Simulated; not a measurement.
# Neighbours in Si, shell by shell

Si in the hexagonal space group P6/mmm; a = 2.619 Å and c = 2.453 Å. Cell and atoms were relaxed with LDA.

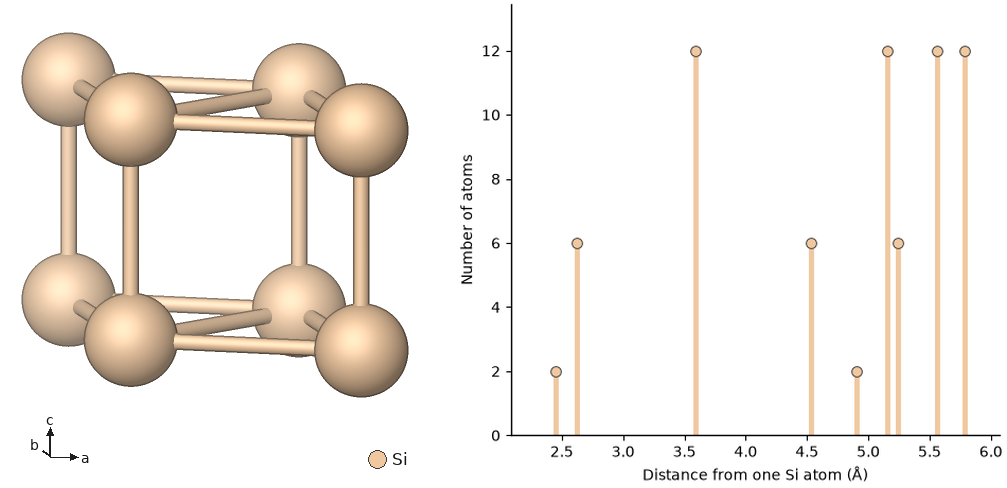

Counting outward from one Si, the atoms come in shells: 2 Si at 2.45 Å, 6 Si at 2.62 Å, 12 Si at 3.59 Å and 6 Si at 4.54 Å. These are the distances at which a pair distribution function of the crystal peaks.

| distance (Å) | element | atoms |
| --- | --- | --- |
| 2.453 | Si | 2 |
| 2.619 | Si | 6 |
| 3.588 | Si | 12 |
| 4.536 | Si | 6 |
| 4.906 | Si | 2 |
| 5.157 | Si | 12 |
| 5.238 | Si | 6 |
| 5.561 | Si | 12 |
| 5.783 | Si | 12 |

Si normally takes another structure (Fd3̄m).

The underlying crystal structure is not the ambient form of Si, or its cell was measured under non-ambient conditions.

Run time: 72 s on 4 threads of Arm Neoverse V1, shared host (cell relaxation, LDA, Si, 1 atom, k-mesh 54×54×50, cutoff 420 eV).
